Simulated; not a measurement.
## GeSe (Pnma): the dielectric response by several routes

How strongly does GeSe (Pnma) screen? Routes: perturbation theory, a sum over states and the RPA step of G0W0.

Program: an electronic-structure code. Level of theory: linear response on PBE, plane waves, PAW. Results are calculated unless marked as measured.

The database entry behind the starting cell differs from later determinations by our own check (about 0.3 % short), so it need not match the best structure at ambient conditions.

In doubt: the program warns that the response may not be converged on this k-mesh (step 2), which bears on dielectric and field responses.

### 1. Set-up

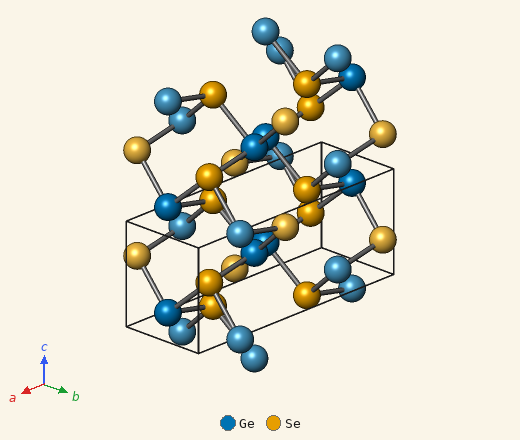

Start, viewed from a free direction; germanium blue, selenium orange. 1×1×2 cells are drawn. Some periodic images of atoms are drawn too.

The cell and positions come from the Crystallography Open Database and are kept as given unless a step says otherwise. The default PAW set here is soft_2. Its files were made with PBE.

### 2. Response to a homogeneous field

ε∞ sets how strongly the crystal screens. Perturbation theory gives it with local fields and without a sum over empty bands.

This step: dielectric response by perturbation theory, PBE, plane waves, PAW.

File input.yaml:

```yaml
crystal:
  lattice:
    - [10.79, 0.0, 0.0]
    - [0.0, 3.82, 0.0]
    - [0.0, 0.0, 4.38]
  atoms:
    - { symbol: Ge, position: [0.121, 0.75, 0.894] }
    - { symbol: Ge, position: [0.621, 0.75, 0.606] }
    - { symbol: Ge, position: [0.379, 0.25, 0.394] }
    - { symbol: Ge, position: [0.879, 0.25, 0.106] }
    - { symbol: Se, position: [0.852, 0.75, 0.497] }
    - { symbol: Se, position: [0.352, 0.75, 0.003] }
    - { symbol: Se, position: [0.648, 0.25, 0.997] }
    - { symbol: Se, position: [0.148, 0.25, 0.503] }
kpoints:
  mp_grid: { grid: [2, 6, 6] }
hamiltonian:
  xc: pbe
scf:
  occupations: { method: fixed }
dielectric: {}
```

Launch:

```
> dft run input.yaml --threads 3 --pin off --max-ram 92160MiB --backend cuda --events-out ev --progress --plain --runs-dir out --devices 1 --max-vram 13GiB  # rebuilt from the run's record
```

Numbers of over 12 decimals in the logs are rounded to 6 here.

The log of the run:

```text
GPUs: using 1 of 1 available (devices: 1).
Engine: dft, x86_64-unknown-linux-gnu
Pseudopotentials: kind: paw
Pseudopotential: Ge, paw, valence charge 14, recommended cutoff 420 eV (normal), Ge.paw
Pseudopotential: Se, paw, valence charge 16, recommended cutoff 420 eV (normal), Se.paw
Functional definition: PBE
  parameter kappa = 0.804
  parameter beta = 0.066725
  exchange = pbe_x(kappa = kappa, mu = beta*pi^2/3)
  correlation = pbe_c(beta = beta)
device memory: the entry about to start is reckoned to put 3.6 GiB on a device that reports 32.0 GiB free (of which the cap on the GPU budget leaves the run 13.0 GiB)
GPU FFT provider: cuFFT
GPU libraries: cuBLAS 13.8.2, cuFFT 12.4.0, cuSOLVER 12.3.4
Crystal: 8 atoms, lattice volume = 180.534 Å³
Basis set: ecut = 420 eV, 3547 PW (Γ), exchange–correlation on 160×60×60 points (8 copies of the dense FFT grid, shifted against one another)
Bands: 72, of which v1, the nominal top of the filled ones, is band 60 counted from 1 (59 counted from 0)
Symmetry: 8 space group operations
k-points: 40 of 72 (irreducible under 1 space group operation, time reversal used)
Non-local potential: Ge, projectors of the file, l = 0: 2, l = 1: 2, l = 2: 3, l = 3: 1
Non-local potential: Se, projectors of the file, l = 0: 2, l = 1: 2, l = 2: 3, l = 3: 1
PAW form: soft (Blöchl's): semilocal exchange-correlation on the pseudo side does not see the compensation charge
PAW one-centre angular grid: Ge, 590 points (default); XC on 64 Gauss nodes
PAW one-centre angular grid: Se, 590 points (default); XC on 64 Gauss nodes
Initial density: superposition of atomic densities (neutral atoms: chi_scale 0, normalization atom), corrected by the library's trained network
Initial wavefunctions: pseudopotential atomic-orbital guess
GPU buffer pool allocated for 72000 grid points (all kernels)
GPU transforms: local potential and band sums: pruned to the plane-wave sphere, on 75×25×30
Functional: x = pbe(κ = 0.804, μ = 0.219515), c = pbe(β = 0.066725)
SCF iter   1: F=—  HF=-39057.913095 eV  |F-HF|=—  |Δ(HF+E_count)|=         —  Δρ=1.32e-3  dr2=3.71e-3  ethr=1.77e-3  ⟨swp⟩=4.8  Hψ=8674  notcnv=0  defer=382
preconditioner: auto → Resta (q_TF=auto, 2.549 Å⁻¹)  ε∞=2.7  [insulator: Δε(μ)=0.636 eV  Ē_g=18.720 eV  n_scr=56 (ndim 8)  ℏωp=24.7 eV  f_vac=0.000  ε∞_Penn≈2.7]
SCF iter   2: F=—  HF=-39057.911757 eV  |F-HF|=—  |Δ(HF+E_count)|=   1.34e-3  Δρ=7.03e-4  dr2=8.30e-4  ethr=3.09e-6  ⟨swp⟩=2.0  Hψ=5808  notcnv=0  defer=392
SCF iter   3: F=—  HF=-39057.912322 eV  |F-HF|=—  |Δ(HF+E_count)|=   5.65e-4  Δρ=2.01e-4  dr2=6.79e-5  ethr=6.92e-7  ⟨swp⟩=2.0  Hψ=5141  notcnv=0  defer=392
SCF iter   4: F=—  HF=-39057.912248 eV  |F-HF|=—  |Δ(HF+E_count)|=   7.41e-5  Δρ=8.35e-5  dr2=1.16e-5  ethr=5.66e-8  ⟨swp⟩=2.0  Hψ=5053  notcnv=0  defer=227
SCF iter   5: F=—  HF=-39057.912432 eV  |F-HF|=—  |Δ(HF+E_count)|=   1.84e-4  Δρ=2.02e-5  dr2=8.10e-7  ethr=9.69e-9  ⟨swp⟩=2.0  Hψ=3441  notcnv=0  defer=227
SCF iter   6: F=—  HF=-39057.912433 eV  |F-HF|=—  |Δ(HF+E_count)|=   6.18e-7  Δρ=8.93e-6  dr2=1.08e-7  ethr=6.75e-10  ⟨swp⟩=2.1  Hψ=4677  notcnv=0  defer=227
SCF iter   7: F=—  HF=-39057.912433 eV  |F-HF|=—  |Δ(HF+E_count)|=   8.79e-8  Δρ=3.00e-6  dr2=1.14e-8  ethr=9.01e-11  ⟨swp⟩=2.0  Hψ=4253  notcnv=0  defer=227
SCF iter   8: F=—  HF=-39057.912433 eV  |F-HF|=—  |Δ(HF+E_count)|=   2.29e-9  Δρ=7.72e-7  dr2=7.65e-10  ethr=9.46e-12  ⟨swp⟩=2.0  Hψ=4253  notcnv=0  defer=227
SCF iter   9: F=-39057.912433 eV  HF=-39057.912433 eV  |F-HF|=6.55e-11  |Δ(HF+E_count)|=   1.45e-9  Δρ=1.63e-7  dr2=3.38e-11  ethr=1.00e-12  ⟨swp⟩=8.3  Hψ=11428  notcnv=0
SCF 1 converged in 9 iterations: F = -39057.912433 eV  dr2 = 3.38e-11
  greatest PAW one-centre occupation: 1.000 electrons in one spin orbital (limit 2), on the Se atom at site 7 (counted from 0), in its partial waves of l = 2
the response reads at least the filled bands of the reference SCF and the lowest empty band at each k-point, and that SCF's band table does not vouch for those bands. The notice of the band table in this run's record says why
device memory: the entry about to start is reckoned to put 0.1 GiB (of the 0.2 GiB reckoned in all, the device holds 0.2 GiB already) on a device that reports 24.0 GiB free (of which the cap on the GPU budget leaves the run 12.8 GiB)
device memory: the entry about to start is reckoned to put 2.9 GiB (of the 3.0 GiB reckoned in all, the device holds 0.2 GiB already) on a device that reports 24.0 GiB free (of which the cap on the GPU budget leaves the run 12.8 GiB)
DFPT response loops at Γ: preconditioner auto → Resta (q_TF=auto, 2.549 Å⁻¹)  ε∞=9.7 (no band partly filled); β = 1.00, the filter's whole step (`scf.mixing.beta` (0.50) is not read by the response loops at its default; to damp them type it under 1.00, their step now; it binds the ground state too); Broyden in place of MSR1
── the response to a field inside a basis, on 6×14×12 k-points: an SCF that follows is theirs, and a resumed run solves both again ──
device memory: the entry about to start is reckoned to put 1.1 GiB on a device that reports 25.5 GiB free (of which the cap on the GPU budget leaves the run 12.8 GiB)
GPU FFT provider: cuFFT
GPU libraries: cuBLAS 13.8.2, cuFFT 12.4.0, cuSOLVER 12.3.4
Bands: 61, of which v1, the nominal top of the filled ones, is band 60 counted from 1 (59 counted from 0)
k-points: 126
Initial density: handed on by an earlier stage of this run
Initial wavefunctions: pseudopotential atomic-orbital guess (no wavefunctions were taken with the density)
GPU buffer pool allocated for 72000 grid points (all kernels)
GPU transforms: band sums: pruned to the plane-wave sphere, on 75×25×30
Eigensolver: Dense (126 Hₖ)
SCF iter   1: F=—  HF=-39057.819483 eV  |F-HF|=—  |Δ(HF+E_count)|=         —  Δρ=4.56e-4  dr2=3.09e-4  ethr=1.00e-1
preconditioner: auto → Resta (q_TF=auto, 2.549 Å⁻¹)  ε∞=3.2  [insulator: Δε(μ)=0.815 eV  Ē_g=16.712 eV  n_scr=56 (ndim 8)  ℏωp=24.7 eV  f_vac=0.000  ε∞_Penn≈3.2]
SCF iter   2: F=—  HF=-39057.819514 eV  |F-HF|=—  |Δ(HF+E_count)|=   3.08e-5  Δρ=2.42e-4  dr2=7.43e-5  ethr=2.58e-7
SCF iter   3: F=—  HF=-39057.819550 eV  |F-HF|=—  |Δ(HF+E_count)|=   3.58e-5  Δρ=5.33e-5  dr2=5.01e-6  ethr=6.19e-8
SCF iter   4: F=—  HF=-39057.819551 eV  |F-HF|=—  |Δ(HF+E_count)|=   1.76e-6  Δρ=1.85e-5  dr2=6.51e-7  ethr=4.18e-9
SCF iter   5: F=-39057.819552 eV  HF=-39057.819551 eV  |F-HF|=3.17e-8  |Δ(HF+E_count)|=   6.31e-8  Δρ=4.44e-6  dr2=2.77e-8  ethr=5.42e-10
SCF 1 converged in 5 iterations: F = -39057.819552 eV  dr2 = 2.77e-8
  greatest PAW one-centre occupation: 1.000 electrons in one spin orbital (limit 2), on the Se atom at site 4 (counted from 0), in its partial waves of l = 2
device memory: the entry about to start is reckoned to put 0.1 GiB (of the 0.8 GiB reckoned in all, the device holds 0.7 GiB already) on a device that reports 33.6 GiB free (of which the cap on the GPU budget leaves the run 12.1 GiB)
device memory: the entry about to start is reckoned to put 6.6 GiB on a device that reports 34.4 GiB free (of which the cap on the GPU budget leaves the run 12.6 GiB)
DFPT response loops at Γ: preconditioner auto → Resta (q_TF=auto, 2.549 Å⁻¹)  ε∞=8.6 (no band partly filled); β = 1.00, the filter's whole step (`scf.mixing.beta` (0.50) is not read by the response loops at its default; to damp them type it under 1.00, their step now; it binds the ground state too); Broyden in place of MSR1
WARN: field response: inside a basis, on 6×14×12 points, no mesh in reach settles it: take ε∞, Z* and everything formed from them with what they may err, as stated (eps_inf_uncertainty, zstar_uncertainty_e), and compare with field_mesh: kpoints on a denser kpoints.mp_grid
SCF converged after 9 iterations
Free energy (F): -39057.912433 eV
Harris-Foulkes:  -39057.912433 eV  (|F-HF|=6.55e-11)
Internal energy: -39057.912433 eV  (E = F + TS)
E sigma→0 (E₀):  -39057.912433 eV
Fermi energy:    8.894319 eV
--- Per-component energies (eV) ---
  E_band       = -2050.708992
  E_kinetic    = 914.135533
  E_local      = -18633.645049  (includes V_loc(G=0)·N_el)
  E_nonlocal   = -725.161567
  E_hartree    = 8692.679442
  E_xc         = -719.385200
  E_vxc        = -650.638325  (∫ρ·V_xc dr)
  E_paw        = -15705.624089  (= ΣΔE_a)
  E_vpaw       = -340.757390  (= ΣTr[D̂ρ^β])
  E_aug_tail   = -0.001201  (compensation charges beyond the density's cutoff)
  E_ewald      = -12880.910302
  E_smearing   = -0.000000  (= −TS)
  E_closure    = -0.000000  (closes the sum)
  Σ components = -39057.912433   (vs F -39057.912433, Δ=0.00e0)
--- Band table (eV; the first three rows and the last of 40) ---
  k-point 0: bands = [... 56 lower, 7.5562, 7.7846, 8.0652, 8.7973, 9.5305, 11.5433, 11.6338, 11.6556, ... 8 higher]
  k-point 1: bands = [... 56 lower, 7.5495, 7.5908, 8.2485, 8.7089, 9.6775, 10.9821, 11.5239, 11.6550, ... 8 higher]
  k-point 2: bands = [... 56 lower, 7.4027, 8.3459, 8.3940, 8.8943, 9.9987, 10.3011, 10.4964, 10.9717, ... 8 higher]
  k-point 39: bands = [... 56 lower, 7.3891, 7.3891, 7.3891, 7.3891, 11.4494, 11.4494, 11.4494, 11.4494, ... 8 higher]
--- Dielectric response (ions clamped): 3 representative field directions + reference, inside a basis on a mesh of 1008 k-points (Σ response iterations 18) ---
  ε∞ (high-frequency dielectric tensor):
       16.296642     0.000000     0.000000
        0.000000    18.634597    -0.000000
        0.000000    -0.000000    17.076547
  Born effective charges Z* (e; rows j = field, columns β = displacement):
    site 0:
         2.85054    0.00000   -0.05575
         0.00000    3.37353   -0.00000
         0.68796   -0.00000    2.73570
    site 1:
         2.85054    0.00000    0.05575
        -0.00000    3.37353   -0.00000
        -0.68796   -0.00000    2.73570
    site 2:
         2.85054    0.00000    0.05575
        -0.00000    3.37353   -0.00000
        -0.68796   -0.00000    2.73570
    site 3:
         2.85054   -0.00000   -0.05575
         0.00000    3.37353   -0.00000
         0.68796   -0.00000    2.73570
    site 4:
        -2.85054   -0.00000    0.62873
         0.00000   -3.37353    0.00000
         0.84906    0.00000   -2.73570
    site 5:
        -2.85054    0.00000   -0.62873
        -0.00000   -3.37353    0.00000
        -0.84906    0.00000   -2.73570
    site 6:
        -2.85054    0.00000   -0.62873
        -0.00000   -3.37353    0.00000
        -0.84906    0.00000   -2.73570
    site 7:
        -2.85054   -0.00000    0.62873
         0.00000   -3.37353    0.00000
         0.84906    0.00000   -2.73570
  Z* charge neutrality: 3.846e-2 e pre-enforcement
  solved inside a basis spanned on kpoints, on 6×14×12 k-points transformed towards the longest dipole, which do not settle them: ε∞ is read to err by 7.2e-1, Z* by 4.5e-1 e (field_mesh: kpoints solves on kpoints); Z* is corrected for what the basis lacks
```

The job ended after 2 min (1 × NVIDIA H100 80GB HBM3 (shared by 6 runs) with 3 threads of AMD EPYC 7R13 (Zen 3), shared host; peak memory 7.2 GiB).

Numbers from this step:

```
stated error of ε∞ : 0.72
```

One over ε∞ averages 0.06, well under the quarter of exact exchange in PBE0, which by this rule of thumb may open the gap too far.

High-frequency dielectric tensor:

```
16.30  0.00  0.00
 0.00 18.63  0.00
 0.00  0.00 17.08
```

Born effective charge (e), principal values of the symmetric part by kind of site:

```tsv
atom	atoms with these values	low	middle	high	mean
Ge1	4	2.47	3.11	3.37	2.99
Se5	4	-3.53	-3.37	-2.05	-2.99
```

In full for Ge1:

```
 2.85  0.00 -0.06
 0.00  3.37  0.00
 0.69  0.00  2.74
```

### 3. Independent-particle spectrum

The independent-particle spectrum shows where the oscillator strength lies, before excitons and local fields.

This step: independent-particle optics on PBE, plane waves, PAW.

input.yaml: that of step 2 with these lines changed.

```diff
@@ -20,2 +20,4 @@
   occupations: { method: fixed }
-dielectric: {}
+  n_extra_bands: 123
+output:
+  optics: { e_range: [0, 25], de: 0.1, sigma: 0.2 }
```

The log of the run:

```text
[...]
GPUs: using 1 of 1 available (devices: 1).
[...]
GPU FFT provider: cuFFT
GPU libraries: cuBLAS 13.8.2, cuFFT 12.4.0, cuSOLVER 12.3.4
Crystal: 8 atoms, lattice volume = 180.534 Å³
Basis set: ecut = 420 eV, 3547 PW (Γ)
Bands: 183, of which v1, the nominal top of the filled ones, is band 60 counted from 1 (59 counted from 0)
Symmetry: 8 space group operations
[...]
k-points: 32 of 72
[...]
GPU buffer pool allocated for 60750 grid points (all kernels)
[...]
SCF iter   1: F=—  HF=-39057.911810 eV  |F-HF|=—  |Δ(HF+E_count)|=         —  Δρ=1.33e-3  dr2=3.78e-3  ethr=1.77e-3  ⟨swp⟩=4.2  Hψ=19528  notcnv=0  defer=3746
[...]
SCF iter  10: F=-39057.912405 eV  HF=-39057.912405 eV  |F-HF|=7.28e-12  |Δ(HF+E_count)|=  1.46e-11  Δρ=3.88e-8  dr2=1.59e-12  ethr=1.00e-12  ⟨swp⟩=11.0  Hψ=38841  notcnv=0
SCF 1 converged in 10 iterations: F = -39057.912405 eV  dr2 = 1.59e-12
[...]
Optics k sum: 0 of 32 k-points
Optics k sum: 2 of 32 k-points
[...]
Optics k sum: 32 of 32 k-points
[...]
SCF converged after 10 iterations
Free energy (F): -39057.912405 eV
[...]
Internal energy: -39057.912405 eV  (E = F + TS)
E sigma→0 (E₀):  -39057.912405 eV
Fermi energy:    8.894320 eV
[...]
--- Band table (eV; the first three rows and the last of 32) ---
  k-point 0: bands = [... 56 lower, 7.5562, 7.7846, 8.0652, 8.7973, 9.5305, 11.5433, 11.6338, 11.6556, ... 119 higher]
  k-point 1: bands = [... 56 lower, 7.5495, 7.5908, 8.2485, 8.7089, 9.6775, 10.9821, 11.5239, 11.6550, ... 119 higher]
  k-point 2: bands = [... 56 lower, 7.4027, 8.3459, 8.3940, 8.8943, 9.9987, 10.3011, 10.4964, 10.9717, ... 119 higher]
  k-point 31: bands = [... 56 lower, 7.3891, 7.3891, 7.3891, 7.3891, 11.4494, 11.4494, 11.4494, 11.4494, ... 119 higher]
```

It took 1.9 min on 1 × NVIDIA H100 80GB HBM3 (shared by 6 runs) with 3 threads; peak memory 3.4 GiB.

This step gave:

| Item | Value |
| --- | --- |
| ε∞ without local fields (xx, yy, zz) | 17.86, 19.58, 18.56 |
| electrons in the f-sum (xx, yy, zz) | 49.07, 49.14, 49.10 |
| bands in the explicit sum (the static value is completed to all bands) | 183 |

The sum gives ε∞ = 17.86, 19.58 and 18.56 without local fields.

The ε₂ has structure finer than the step of the table below, so its rows give means over 1 eV, whole bins alone (the curve runs from 0 to 25 eV). Peaks (eV: height): xx 2.1: 20.3, 3.8: 22.3; yy 2.4: 31.2; zz 3.0: 29.6.

Independent particles, no local fields, Gaussian width 0.2 eV. ε₂ against photon energy; means over each step:

```tsv
photon energy (eV)	xx	yy	zz
1	1.45	0.532	1.90
2	16.7	20.8	14.4
3	18.4	27.1	26.9
4	19.9	18.1	20.2
5	13.0	9.98	9.35
6	7.22	6.45	5.45
7	3.46	3.33	3.31
8	3.00	3.01	2.80
9	2.88	2.64	3.02
10	2.60	2.02	2.17
11	1.47	1.49	1.97
12	0.968	0.988	1.22
13	0.619	0.689	0.744
14	0.522	0.522	0.551
15	0.480	0.481	0.493
16	0.400	0.406	0.423
17	0.328	0.345	0.358
18	0.275	0.291	0.283
19	0.199	0.224	0.212
20	0.155	0.172	0.166
21	0.135	0.132	0.140
22	0.123	0.113	0.118
23	0.103	0.0966	0.0989
24	0.0838	0.0789	0.0819
```

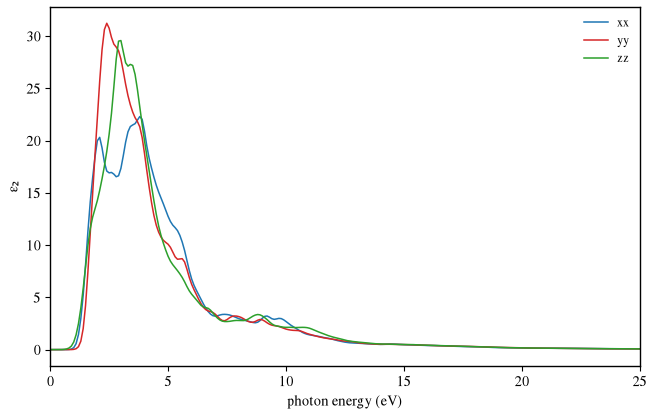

ε₂ against photon energy.

Independent particles, no local fields, Gaussian width 0.2 eV. Loss function against photon energy; read off at these points:

```tsv
photon energy (eV)	xx	yy	zz
0.0	0	0	0
1.0	4.0e-4	4.6e-5	0.00143
2.0	0.0247	0.0147	0.0190
3.0	0.0381	0.0350	0.0300
4.0	0.0478	0.0477	0.0451
5.0	0.0690	0.0790	0.0734
6.0	0.0738	0.0825	0.101
7.0	0.145	0.135	0.147
8.0	0.205	0.205	0.267
9.0	0.281	0.231	0.233
10.0	0.216	0.264	0.315
11.0	0.251	0.288	0.305
12.0	0.301	0.366	0.322
13.0	0.463	0.474	0.442
14.0	0.801	0.828	0.724
15.0	1.16	1.26	1.19
16.0	1.77	1.79	1.66
17.0	2.59	2.64	2.39
18.0	3.56	3.45	3.41
18.8	4.60	4.11	4.36
19.0	4.46	4.07	4.33
20.0	2.70	3.00	2.86
21.0	1.36	1.53	1.55
22.0	0.873	0.813	0.897
23.0	0.571	0.532	0.551
24.0	0.355	0.323	0.344
25.0	0.229	0.227	0.229
```

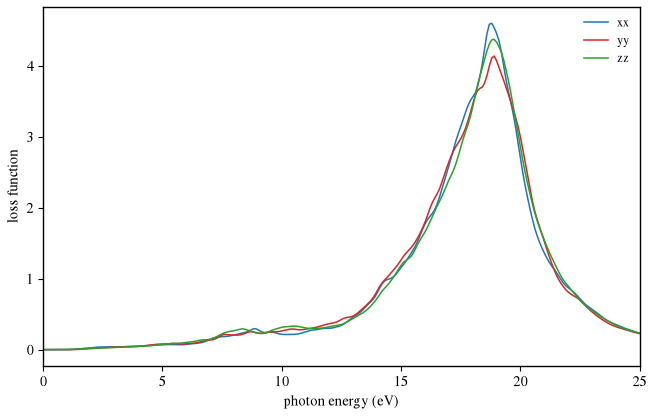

Loss function against photon energy.

(Part 1 of 2 ends here.)

[Paths, hosts, dates, memory and timing lines, banners, echoed tables and standing remarks are left out of the program output.]

[Logs are printed without paths, hosts, clocks, repeated set-up lines and the standing remarks that a program may print on its own settings, such as how far it seeks lower states.]

[Runs of the session that timed out or met a known fault of the program may be left out.]

[Cells called generated may have been cut or substituted from an entry of the Crystallography Open Database or the Materials Project.]

[Hosts, paths, dates, database ids (printed as entryN), source tags and the programs' standing remarks are cut or masked in the printed files.]
